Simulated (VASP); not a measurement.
# Native point defects of HfB2, part 3 of 6

Which native defect is cheapest in HfB2, and how does that change with the growth condition? The start is a cell from a database of measured crystal structures.

VASP 6.6.1, plane waves and PAW; the level of theory is named at each step.

So far. Step 2 (The host at zero pressure): The run ended after 5 ionic steps, 0.032 eV below its first step, once forces and stress met EDIFFG = -0.02. Step 3 (The supercell without the defect): The host is treated as a metal, as its relaxation found a gap under 0.3 eV or none, and only the neutral defect is run.

## 4. Reference B

This step: LDA; plane waves and PAW (B) (VASP 6.6.1).

System of this step: B. It takes space group R-3m (No. 166, trigonal). Conventional cell: a = 4.898 Å, b = 4.898 Å, c = 12.524 Å, α = 90.00°, β = 90.00°, γ = 120.00°. B has 6 B at 1.67 to 1.80 Å nearest. B has 5 B at 1.77 to 1.80 Å nearest.

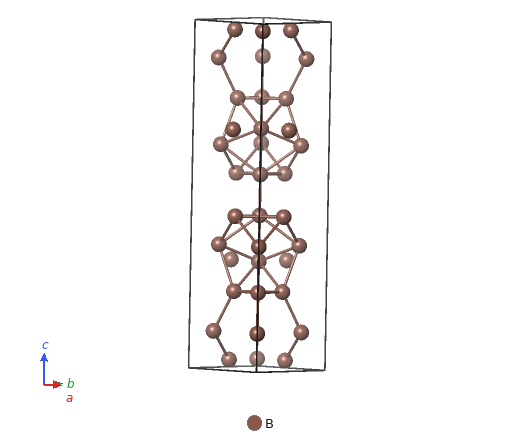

The cell of this step (boron brown). Bonds to atoms that aren't drawn are left out.

The reference for B is its crystal, relaxed at the cutoff of the large cell.

Input file INCAR:

```
SYSTEM = B
PREC = Normal
ENCUT = 320
EDIFF = 1E-05
NELM = 120
ISMEAR = 0
SIGMA = 0.1
LREAL = Auto
ALGO = Fast
GGA = CA
NBANDS = 30
LORBIT = 11
LWAVE = .FALSE.
LCHARG = .FALSE.
KPAR = 8
LASPH = .TRUE.
IBRION = 2
NSW = 25
ISIF = 3
EDIFFG = -0.02
POTIM = 0.4
```

Input file POSCAR:

```
B
1.0
    2.4491963929      1.4140441968      4.1747204365
   -2.4491963929      1.4140441968      4.1747204365
    0.0000000000     -2.8280883935      4.1747204365
B
12
Direct
    0.0099700400      0.6542851200      0.0099700400
    0.0099700400      0.0099700400      0.6542851200
    0.6542851200      0.0099700400      0.0099700400
    0.3457148800      0.9900299600      0.9900299600
    0.9900299600      0.3457148800      0.9900299600
    0.9900299600      0.9900299600      0.3457148800
    0.2205655700      0.6316348300      0.2205655700
    0.2205655700      0.2205655700      0.6316348300
    0.6316348300      0.2205655700      0.2205655700
    0.3683651700      0.7794344300      0.7794344300
    0.7794344300      0.3683651700      0.7794344300
    0.7794344300      0.7794344300      0.3683651700
```

Input file KPOINTS:

```
Automatic mesh
0
Gamma
7 7 7
0 0 0
```

The projector-augmented-wave data sets are B (LDA family, release 64).

The run is started by

```bash
mpirun -np 8 vasp_std
```

The program printed:

```text
[banner, memory and clock lines left out]
running    8 mpi-ranks, on    1 nodes
 distrk:  each k-point on    1 cores,    8 groups
 distr:  one band on    1 cores,    1 groups

 POSCAR found type information on POSCAR B
 POSCAR found :  1 types and      12 ions
 [... a notice as in an earlier step ...]

 LDA part: xc-table for (Slater(with rela. corr.)+CA(PZ))
 , standard interpolation
 POSCAR, INCAR and KPOINTS ok, starting setup
 FFT: planning ... GRIDC
 FFT: planning ... GRID_SOFT
 FFT: planning ... GRID
 WAVECAR not read
 entering main loop
       N       E                     dE             d eps       ncg     rms          rms(c)
DAV:   1     0.221291233767E+02    0.22129E+02   -0.12317E+04  2640   0.746E+02
DAV:   2    -0.909526949047E+02   -0.11308E+03   -0.10808E+03  3348   0.164E+02
DAV:   3    -0.947077130883E+02   -0.37550E+01   -0.37310E+01  3488   0.283E+01
DAV:   4    -0.947329130871E+02   -0.25200E-01   -0.25181E-01  3450   0.242E+00
DAV:   5    -0.947331953117E+02   -0.28222E-03   -0.28219E-03  3442   0.248E-01    0.106E+01
RMM:   6    -0.904485314692E+02    0.42847E+01   -0.44174E+00  2640   0.734E+00    0.560E+00
RMM:   7    -0.895154779333E+02    0.93305E+00   -0.30679E+00  2640   0.630E+00    0.168E+00
RMM:   8    -0.894644360016E+02    0.51042E-01   -0.26532E-01  2640   0.229E+00    0.425E-01
RMM:   9    -0.894566996561E+02    0.77363E-02   -0.81634E-02  2640   0.102E+00    0.194E-01
RMM:  10    -0.894553264143E+02    0.13732E-02   -0.87412E-03  2640   0.413E-01    0.435E-02
RMM:  11    -0.894553750167E+02   -0.48602E-04   -0.11672E-03  2641   0.136E-01    0.212E-02
RMM:  12    -0.894553868956E+02   -0.11879E-04   -0.14652E-04  2591   0.503E-02    0.779E-03
RMM:  13    -0.894553881614E+02   -0.12659E-05   -0.35803E-05  2151   0.212E-02
   1 F= -.89455388E+02 E0= -.89455388E+02  d E =-.894554E+02
 curvature:   0.00 expect dE= 0.000E+00 dE for cont linesearch  0.000E+00
 trial: gam= 0.00000 g(F)=  0.835E-02 g(S)=  0.237E+00 ort = 0.000E+00 (trialstep = 0.100E+01)
 search vector abs. value=  0.245E+00
 bond charge predicted
       N       E                     dE             d eps       ncg     rms          rms(c)
DAV:   1    -0.895465570859E+02   -0.91170E-01   -0.19557E+00  3144   0.940E+00    0.806E-01
RMM:   2    -0.895334188015E+02    0.13138E-01   -0.22118E-02  2640   0.749E-01    0.463E-01
RMM:   3    -0.895267261313E+02    0.66927E-02   -0.10424E-02  2640   0.455E-01    0.376E-02
RMM:   4    -0.895267523078E+02   -0.26176E-04   -0.62481E-04  2640   0.121E-01    0.188E-02
RMM:   5    -0.895267508943E+02    0.14134E-05   -0.72578E-05  2586   0.374E-02
   2 F= -.89526751E+02 E0= -.89526751E+02  d E =-.713627E-01
[...]
3 F= -.89543044E+02 E0= -.89543044E+02  d E =-.876557E-01
[...]
4 F= -.89552579E+02 E0= -.89552579E+02  d E =-.953502E-02
[...]
5 F= -.89552987E+02 E0= -.89552987E+02  d E =-.994327E-02
[...]
6 F= -.89554156E+02 E0= -.89554156E+02  d E =-.116837E-02
[...]
7 F= -.89554338E+02 E0= -.89554338E+02  d E =-.135077E-02
 curvature:  -0.39 expect dE=-0.156E-03 dE for cont linesearch -0.157E-06
 trial: gam= 0.10752 g(F)=  0.282E-03 g(S)=  0.112E-03 ort =-0.437E-04 (trialstep = 0.861E+00)
 search vector abs. value=  0.441E-03
 bond charge predicted
       N       E                     dE             d eps       ncg     rms          rms(c)
DAV:   1    -0.895545810498E+02   -0.23378E-03   -0.77327E-03  3042   0.462E-01    0.297E-02
RMM:   2    -0.895545229724E+02    0.58077E-04   -0.21217E-04  2640   0.753E-02    0.105E-02
RMM:   3    -0.895545200610E+02    0.29114E-05   -0.57819E-05  2543   0.292E-02
   8 F= -.89554520E+02 E0= -.89554520E+02  d E =-.182155E-03
 trial-energy change:   -0.000182  1 .order   -0.000179   -0.000336   -0.000022
 step:   0.9213(harm=  0.9213)  dis= 0.00105  next Energy=   -89.554517 (dE=-0.180E-03)
 reached required accuracy - stopping structural energy minimisation
```

Elapsed: 18 s, on 8 MPI ranks of Intel Xeon 6975P-C (Granite Rapids), shared host; peak memory 1.2 GiB.

Parts of OUTCAR (step 4):

```text
  LATTYP: Found a trigonal (rhomboedric) cell.
 ALAT       =     5.0424572070
 COS(alpha) =     0.5281621509

 Subroutine GETGRP returns: Found 12 space group operations
 (whereof 12 operations were pure point group operations)

The static configuration has the point symmetry D_3d.

 Found     44 irreducible k-points:

   k-points           NKPTS =     44   k-points in BZ     NKDIM =     44   number of bands    NBANDS=     30

   ENCUT  =  320.0 eV  23.52 Ry    4.85 a.u.   7.35  7.35  7.35*2*pi/ulx,y,z

   NELECT =      36.0000    total number of electrons

 E-fermi :   6.8589

 k-point     1 :       0.0000    0.0000    0.0000
  band No.  band energies     occupation
    ...
     14       1.7726      2.00000
     15       4.9158      2.00000
     16       5.6081      2.00000
     17       5.6081      2.00000
     18       6.0513      2.00000
     19       7.7527      0.00000
     20      11.0873      0.00000
     21      11.0873      0.00000
     22      11.1960      0.00000
     23      11.1960      0.00000
    ...

 k-point     2 :       0.1429    0.0000    0.0000
  band No.  band energies     occupation
    ...
     14       2.3846      2.00000
     15       4.7741      2.00000
     16       5.2580      2.00000
     17       5.2731      2.00000
     18       5.7526      2.00000
     19       7.9480      0.00000
     20      10.1075      0.00000
     21      10.5382      0.00000
     22      11.8173      0.00000
     23      12.1517      0.00000
    ...

  Total       -0.0137264     -0.0137264      0.0262436      0.0000000      0.0000000      0.0000000
  in kB       -0.2637951     -0.2637951      0.5043515      0.0000000      0.0000000      0.0000000
  external PRESSURE =      -0.0077462 kB  Pullay stress =       0.0000000 kB

  energy-cutoff  :      320.00
  volume of cell :       83.37
      direct lattice vectors                 reciprocal lattice vectors
     2.415886662  1.394812815  4.123415677     0.206963351  0.119490347  0.080839129
    -2.415886662  1.394812815  4.123415677    -0.206963351  0.119490347  0.080839129
    -0.000000000 -2.789625630  4.123415677     0.000000000 -0.238980693  0.080839129

 POSITION                                       TOTAL-FORCE (eV/Angst)
 -----------------------------------------------------------------------------------
     -1.55476      0.89764      2.78431         0.000888     -0.000513     -0.002153
     -0.00000     -1.79528      2.78431         0.000000      0.001026     -0.002153
      1.55476      0.89764      2.78431        -0.000888     -0.000513     -0.002153
     -1.55476     -0.89764      9.58594         0.000888      0.000513      0.002153
      1.55476     -0.89764      9.58594        -0.000888      0.000513      0.002153
     -0.00000      1.79528      9.58594         0.000000     -0.001026      0.002153
     -0.98529      0.56886      4.42506        -0.001839      0.001062     -0.003206
     -0.00000     -1.13772      4.42506         0.000000     -0.002124     -0.003206
      0.98529      0.56886      4.42506         0.001839      0.001062     -0.003206
     -0.98529     -0.56886      7.94518        -0.001839     -0.001062      0.003206
      0.98529     -0.56886      7.94518         0.001839     -0.001062      0.003206
     -0.00000      1.13772      7.94518         0.000000      0.002124      0.003206
 -----------------------------------------------------------------------------------
    total drift:                                0.000000      0.000000      0.000000

  FREE ENERGIE OF THE ION-ELECTRON SYSTEM (eV)
  ---------------------------------------------------
  free  energy   TOTEN  =       -89.5545200610 eV

  energy  without entropy=      -89.5545200610  energy(sigma->0) =      -89.55452006

 total charge
# of ion       s       p       d       tot
------------------------------------------
    1        0.715   1.462   0.000   2.177
    2        0.715   1.462   0.000   2.177
    3        0.715   1.462   0.000   2.177
    4        0.715   1.462   0.000   2.177
    5        0.715   1.462   0.000   2.177
    6        0.715   1.462   0.000   2.177
    7        0.664   1.349   0.000   2.012
    8        0.664   1.349   0.000   2.012
    9        0.664   1.349   0.000   2.012
   10        0.664   1.349   0.000   2.012
   11        0.664   1.349   0.000   2.012
   12        0.664   1.349   0.000   2.012
--------------------------------------------------
tot          8.275  16.861   0.000  25.135

[... 2 parts as in an earlier step ...]

[... 7 further parts left out ...]
```

The gap is read on the k-mesh alone, so it is an upper bound where the band edges lie off the mesh. The run keeps the 12 symmetry operations of its start, so it cannot find a distortion of lower symmetry.

The steps of the relaxation:

| step | energy less that of the first step (eV) | largest force (eV/Å) | pressure (GPa) | volume (Å³) |
| --- | --- | --- | --- | --- |
| 1 | 0.0000 | 0.1787 | -9.15 | 86.75 |
| 2 | -0.0714 | 0.4216 | 3.65 | 82.67 |
| 3 | -0.0877 | 0.2732 | -0.40 | 83.86 |
| 4 | -0.0972 | 0.1523 | 0.23 | 83.31 |
| 5 | -0.0976 | 0.1001 | 0.11 | 83.40 |
| 6 | -0.0988 | 0.0590 | -0.05 | 83.36 |
| 7 | -0.0990 | 0.0319 | 0.00 | 83.37 |
| 8 | -0.0991 | 0.0038 | 0.00 | 83.37 |

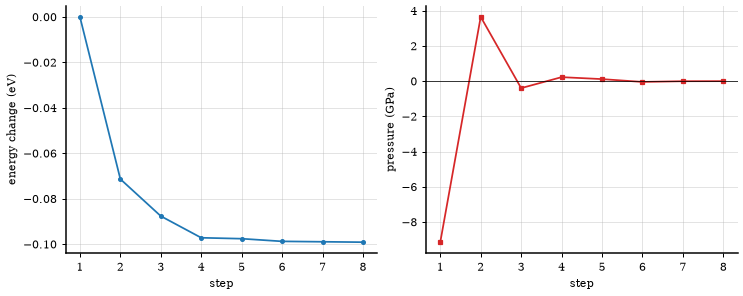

Energy and pressure along the relaxation.

```csv
"conventional cell, symmetrised",before,after,change
a (Å),4.898,4.832,-1.4 %
b (Å),4.898,4.832,-1.4 %
c (Å),12.524,12.370,-1.2 %
volume (Å³/atom),7.23,6.95,-3.9 %
```

The relaxed structure:

```
B
1.0
     2.41589    1.39481    4.12342
    -2.41589    1.39481    4.12342
     0.00000   -2.78963    4.12342
B
12
Direct
  0.01056 0.65412 0.01056
  0.01056 0.01056 0.65412
  0.65412 0.01056 0.01056
  0.34588 0.98944 0.98944
  0.98944 0.34588 0.98944
  0.98944 0.98944 0.34588
  0.22177 0.62961 0.22177
  0.22177 0.22177 0.62961
  0.62961 0.22177 0.22177
  0.37039 0.77823 0.77823
  0.77823 0.37039 0.77823
  0.77823 0.77823 0.37039
```

Numbers from this step:

```
electronic cycles              : 41
electrons                      : 36
free energy (TOTEN)            : -89.5545 eV
Fermi energy                   : 6.859 eV
metallic                       : no
gap on the k-mesh              : 1.352 eV
least direct gap on the k-mesh : 1.684 eV
```

The run ended after 8 ionic steps, 0.099 eV below its first step, once forces and stress met EDIFFG = -0.02.

Energy at zero smearing: -89.55452 eV.

## 5. Reference Hf

This step: LDA; plane waves and PAW (Hf) (VASP 6.6.1).

System of this step: Hf. It takes space group P6_3/mmc (No. 194, hexagonal). Conventional cell: a = 3.200 Å, b = 3.200 Å, c = 5.062 Å, α = 90.00°, β = 90.00°, γ = 120.00°. Hf has 12 Hf at 3.13 to 3.20 Å nearest.

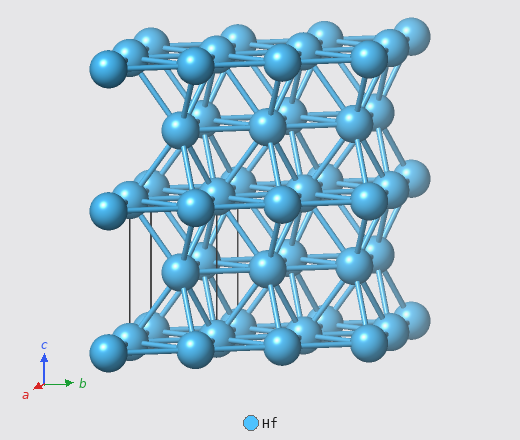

The cell of this step (hafnium blue). 2×3×2 cells are drawn. Some periodic images of atoms are drawn too.

The reference for Hf is its crystal, relaxed at the cutoff of the large cell.

Input file INCAR:

```
SYSTEM = Hf
PREC = Normal
ENCUT = 320
EDIFF = 1E-05
NELM = 120
ISMEAR = 1
SIGMA = 0.1
LREAL = Auto
ALGO = Fast
GGA = CA
NBANDS = 10
LASPH = .TRUE.
LORBIT = 11
LWAVE = .FALSE.
LCHARG = .FALSE.
KPAR = 8
IBRION = 2
NSW = 25
ISIF = 3
EDIFFG = -0.02
POTIM = 0.4
```

Input file POSCAR:

```
Hf
1.0
    3.2000000000      0.0000000000      0.0000000000
   -1.6000000000      2.7712812921      0.0000000000
    0.0000000000      0.0000000000      5.0624000000
Hf
2
Direct
    0.0000000000      0.0000000000      0.0000000000
    0.3333333333      0.6666666667      0.5000000000
```

Input file KPOINTS:

```
Automatic mesh
0
Gamma
10 10 5
0 0 0
```

PAW data sets: Hf (LDA family, release 64).

The run is started by

```bash
mpirun -np 8 vasp_std
```

The program printed:

```text
[banner, memory and clock lines left out]
running    8 mpi-ranks, on    1 nodes
 distrk:  each k-point on    1 cores,    8 groups
 distr:  one band on    1 cores,    1 groups

 POSCAR found type information on POSCAR Hf
 POSCAR found :  1 types and       2 ions
 [... a notice as in an earlier step ...]

|                                                                             |
|               ----> ADVICE to this user running VASP <----                  |
|                                                                             |
|     You have a (more or less) 'small supercell' and for smaller cells       |
|     it is recommended to use the reciprocal-space projection scheme!        |
|     The real-space optimization is not efficient for small cells and it     |
|     is also less accurate ...                                               |
|     Therefore, set LREAL=.FALSE. in the INCAR file.                         |
|                                                                             |

 LDA part: xc-table for (Slater(with rela. corr.)+CA(PZ))
 , standard interpolation
 POSCAR, INCAR and KPOINTS ok, starting setup
 FFT: planning ... GRIDC
 FFT: planning ... GRID_SOFT
 FFT: planning ... GRID
 WAVECAR not read
 entering main loop
       N       E                     dE             d eps       ncg     rms          rms(c)
DAV:   1    -0.828718849576E+01   -0.82872E+01   -0.22325E+03   840   0.417E+02
DAV:   2    -0.217754480266E+02   -0.13488E+02   -0.13095E+02  1308   0.633E+01
DAV:   3    -0.222051097326E+02   -0.42966E+00   -0.42625E+00  1186   0.102E+01
DAV:   4    -0.222096063179E+02   -0.44966E-02   -0.44928E-02  1356   0.105E+00
DAV:   5    -0.222096216736E+02   -0.15356E-04   -0.15353E-04  1136   0.450E-02    0.130E+01
RMM:   6    -0.216648967439E+02    0.54472E+00   -0.22465E-01   840   0.261E+00    0.663E+00
RMM:   7    -0.213888464921E+02    0.27605E+00   -0.50838E-01   844   0.368E+00    0.780E-01
RMM:   8    -0.213913439706E+02   -0.24975E-02   -0.44729E-02   845   0.107E+00    0.365E-01
RMM:   9    -0.213920072756E+02   -0.66330E-03   -0.18250E-02   855   0.652E-01    0.160E-01
RMM:  10    -0.213922946558E+02   -0.28738E-03   -0.27768E-03   841   0.254E-01    0.128E-01
RMM:  11    -0.213923399726E+02   -0.45317E-04   -0.13116E-03   884   0.142E-01    0.205E-02
RMM:  12    -0.213923572898E+02   -0.17317E-04   -0.16754E-04   820   0.480E-02    0.875E-03
RMM:  13    -0.213923615152E+02   -0.42254E-05   -0.39455E-05   701   0.217E-02
   1 F= -.21392362E+02 E0= -.21392505E+02  d E =-.213924E+02
 curvature:   0.00 expect dE= 0.000E+00 dE for cont linesearch  0.000E+00
 trial: gam= 0.00000 g(F)=  0.475E-48 g(S)=  0.368E+00 ort = 0.000E+00 (trialstep = 0.100E+01)
 search vector abs. value=  0.368E+00
 bond charge predicted
       N       E                     dE             d eps       ncg     rms          rms(c)
DAV:   1    -0.214590543032E+02   -0.66697E-01   -0.61055E+00   840   0.183E+01    0.466E+00
RMM:   2    -0.214317945982E+02    0.27260E-01   -0.23649E-02   840   0.115E+00    0.253E+00
RMM:   3    -0.214170770355E+02    0.14718E-01   -0.15136E-02   840   0.665E-01    0.520E-02
RMM:   4    -0.214172043918E+02   -0.12736E-03   -0.12529E-03   848   0.203E-01    0.264E-02
RMM:   5    -0.214172399930E+02   -0.35601E-04   -0.25520E-04   844   0.734E-02    0.189E-02
RMM:   6    -0.214172502803E+02   -0.10287E-04   -0.52366E-05   775   0.329E-02    0.136E-02
RMM:   7    -0.214172516284E+02   -0.13482E-05   -0.13246E-05   637   0.160E-02
   2 F= -.21417252E+02 E0= -.21417366E+02  d E =-.248901E-01
[...]
3 F= -.21497721E+02 E0= -.21498123E+02  d E =-.105360E+00
 curvature:  -0.26 expect dE=-0.261E-04 dE for cont linesearch -0.235E-04
 ZBRENT: interpolating
 opt :   0.5555  next Energy=   -21.497743 (dE=-0.105E+00)
 bond charge predicted
       N       E                     dE             d eps       ncg     rms          rms(c)
DAV:   1    -0.214977402160E+02   -0.24945E-04   -0.65779E-04  1004   0.188E-01    0.398E-02
RMM:   2    -0.214977388426E+02    0.13735E-05   -0.28752E-06   502   0.129E-02
   4 F= -.21497739E+02 E0= -.21498138E+02  d E =-.105377E+00
 curvature:  -0.24 expect dE=-0.524E-05 dE for cont linesearch -0.321E-05
 trial: gam= 0.00000 g(F)=  0.172E-48 g(S)=  0.221E-04 ort =-0.223E-02 (trialstep = 0.911E+00)
 search vector abs. value=  0.221E-04
 reached required accuracy - stopping structural energy minimisation
```

Wall time 3.6 s (8 MPI ranks); peak memory 0.89 GiB; 18 s of CPU time.

Parts of OUTCAR (step 5):

```text
   k-points           NKPTS =     42   k-points in BZ     NKDIM =     42   number of bands    NBANDS=     10

   ENCUT  =  320.0 eV  23.52 Ry    4.85 a.u.   4.67  4.67  7.38*2*pi/ulx,y,z

   NELECT =       8.0000    total number of electrons

 E-fermi :   5.7801

 k-point     1 :       0.0000    0.0000    0.0000
  band No.  band energies     occupation
      1      -1.7855      2.00000
      2       1.8407      2.00000
      3       6.8950     -0.00000
      4       6.9210     -0.00000
      5       6.9210     -0.00000
      6       7.2540     -0.00000
      7       7.8314      0.00000
    ...

  Total        0.0239009      0.0239009     -0.0007085      0.0000000      0.0000000      0.0000000
  in kB        0.9260435      0.9260435     -0.0274500      0.0000000      0.0000000      0.0000000
  external PRESSURE =       0.6082123 kB  Pullay stress =       0.0000000 kB

 POSITION                                       TOTAL-FORCE (eV/Angst)
 -----------------------------------------------------------------------------------
      1.55782      2.69823      0.00000        -0.000000     -0.000000      0.000000
     -0.00000      1.79882      2.45944         0.000000      0.000000      0.000000
 -----------------------------------------------------------------------------------
    total drift:                               -0.000000      0.000000      0.000000

  FREE ENERGIE OF THE ION-ELECTRON SYSTEM (eV)
  ---------------------------------------------------
  free  energy   TOTEN  =       -21.4977388426 eV

  energy  without entropy=      -21.4989354938  energy(sigma->0) =      -21.49813773

[... 1 part as in an earlier step ...]

[... 15 further parts left out ...]
```

CONTCAR:

```
Hf
   1.00000000000000
     3.1156472543215412   -0.0000000000000000    0.0000000000000000
    -1.5578236271607706    2.6982296714642935    0.0000000000000000
     0.0000000000000000    0.0000000000000000    4.9188861788358516
  Hf
     2
Direct
     1.0000000000000000    1.0000000000000000    0.0000000000000000
     0.3333333332999970    0.6666666667000030    0.5000000000000000
```

The steps of the relaxation:

```
step  energy less that of the first step (eV)  largest force (eV/Å)  pressure (GPa)  volume (Å³)
   1                                   0.0000                0.0000           -9.00        44.89
   2                                  -0.0249                0.0000            9.85        38.65
   3                                  -0.1054                0.0000           -0.15        41.42
   4                                  -0.1054                0.0000            0.06        41.35
```

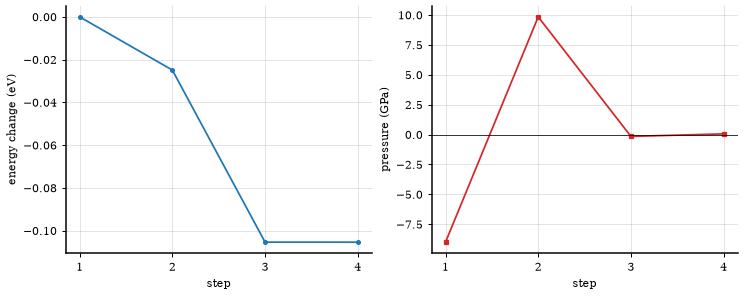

Energy and pressure along the relaxation.

| conventional cell, symmetrised | before | after | change |
| --- | --- | --- | --- |
| a (Å) | 3.200 | 3.116 | -2.6 % |
| b (Å) | 3.200 | 3.116 | -2.6 % |
| c (Å) | 5.062 | 4.919 | -2.8 % |
| volume (Å³/atom) | 22.45 | 20.68 | -7.9 % |

The relaxed structure:

```cif
data_structure
_symmetry_space_group_name_H-M 'P 1'
_symmetry_Int_Tables_number 1
_cell_length_a 3.1156
_cell_length_b 3.1156
_cell_length_c 4.9189
_cell_angle_alpha 90.000
_cell_angle_beta 90.000
_cell_angle_gamma 120.000
_cell_volume 41.35
loop_
_atom_site_label
_atom_site_type_symbol
_atom_site_fract_x
_atom_site_fract_y
_atom_site_fract_z
_atom_site_occupancy
Hf1 Hf 0.00000 0.00000 0.00000 1
Hf2 Hf 0.33333 0.66667 0.50000 1
```

Numbers from this step:

```yaml
electronic_cycles: 27
electrons: 8
free_energy_toten: -21.50 eV
energy_at_zero_smearing: -21.50 eV
fermi_energy: 5.780 eV
metallic: yes
```

The run ended after 4 ionic steps, 0.105 eV below its first step, once forces and stress met EDIFFG = -0.02.

Energy at zero smearing: -21.49814 eV.

[end of part 3 of 6]

[Lines on the potential files, build, host, timing and source positions are cut from VASP's logs without a mark.]

[Logs are printed without paths, hosts, clocks, repeated set-up lines and the standing remarks that a program may print on its own settings, such as how far it seeks lower states.]

[Hosts, paths, dates, database ids (printed as entryN), source tags and the programs' standing remarks are cut or masked in the printed files.]

[Runs that stopped without an error message from VASP are left out.]

[In band tables of VASP the shares of atoms and orbitals are scaled to a sum of 1 inside the atoms' spheres.]
